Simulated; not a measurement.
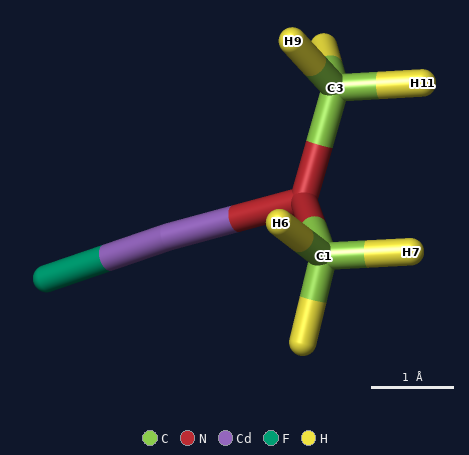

*The input geometry (stick view, seen at a tilt; atoms are numbered from 1 in the order of the input). Sticks mark near contacts.*

Single-point calculation, with input and output: C₂H₆CdFN (charge +1)

System: C₂H₆CdFN, charge +1, multiplicity 2.
Method: ROKS r2SCAN50/def2-mTZVPP.

The geometry comes from this level: PBE0-D4/def2-TZVP.

## Input
```yaml
crystal:
  periodic: [false, false, false]
  atoms:
    - {symbol: C, position_ang: [-1.140348, -0.542278, 0.450319]}
    - {symbol: N, position_ang: [-0.066933, -0.022084, -0.362199]}
    - {symbol: C, position_ang: [1.198235, -0.623074, -0.014114]}
    - {symbol: Cd, position_ang: [-0.091286, 1.921837, -0.823020]}
    - {symbol: F, position_ang: [-0.150962, 3.755403, -1.442525]}
    - {symbol: H, position_ang: [-1.015286, -0.365918, 1.532163]}
    - {symbol: H, position_ang: [-1.209040, -1.631949, 0.313700]}
    - {symbol: H, position_ang: [-2.103349, -0.120492, 0.151117]}
    - {symbol: H, position_ang: [1.507574, -0.453066, 1.031131]}
    - {symbol: H, position_ang: [1.999837, -0.262271, -0.663766]}
    - {symbol: H, position_ang: [1.137057, -1.713008, -0.152207]}
basis:
  gaussian: {orbitals: def2-mTZVPP}
total_charge: 1
magnetization: {spin_polarized: false, initial_magnetization: 1}
hamiltonian: {xc: {name: r2SCAN50}, pseudopotentials: {relativity: none}}
```

Hardware: 4 threads of Intel Xeon, 15 GiB of memory available, shared host.

Run as:
```bash
dft run in.yaml --threads 4 --pin off --events-out ev --progress --plain --max-ram 11315MiB
```

## Output
```
Functional definition: r2SCAN50
  name "r2SCAN50"
  cite "Bursch, Neugebauer, Ehlert & Grimme, J. Chem. Phys. 156, 134105 (2022) doi:10.1063/5.0086040"
  cite "Furness, Kaplan, Ning, Perdew & Sun, J. Phys. Chem. Lett. 11, 8208 (2020) doi:10.1021/acs.jpclett.0c02405"
  cite "Furness, Kaplan, Ning, Perdew & Sun, J. Phys. Chem. Lett. 11, 9248 (2020) doi:10.1021/acs.jpclett.0c03077"
  parent r2scan
  parameter a = 0.5
  parameter k0 = 0.174
  parameter k1 = 0.065
  parameter a1 = 4.9479
  exchange = (1 - a)*r2scan_x(k0 = k0, k1 = k1, a1 = a1) + a*exact_x
  correlation = r2scan_c
1633 factors; their error is unknown
mean field evaluation 1: about -10920.3305 eV, gradient 8.0e1 eV
mean field evaluation 2: about -10904.6490 eV, gradient 1.3e2 eV
mean field evaluation 4: about -10932.5024 eV, gradient 7.1e0 eV
mean field evaluation 8: about -10932.6524 eV, gradient 2.2e-1 eV
mean field evaluation 16: about -10932.8285 eV, gradient 4.2e-4 eV
mean field -10932.82853274 eV, -401.7740380407 hartree, gradient 4.1e-5 eV, S^2 0.750000; 0 other end points of the search recorded, 0 dependent functions left out
reference -10932.82854175 eV, -401.7740383721 hartree; 27, 26 occupied and 122, 123 virtual orbitals, 1633 factors
Total energy: -10932.82854175 eV, -401.7740383721 hartree
```

## Results in brief

| quantity | value |
| --- | --- |
| outcome | converged |
| total energy | −10932.8285 eV |
| ⟨S²⟩ | 0.750 |
| SCF solution under orbital rotations | stable |
| wall time | 3.9 s (CPU time 14 s) |
| peak memory | 0.48 GiB |
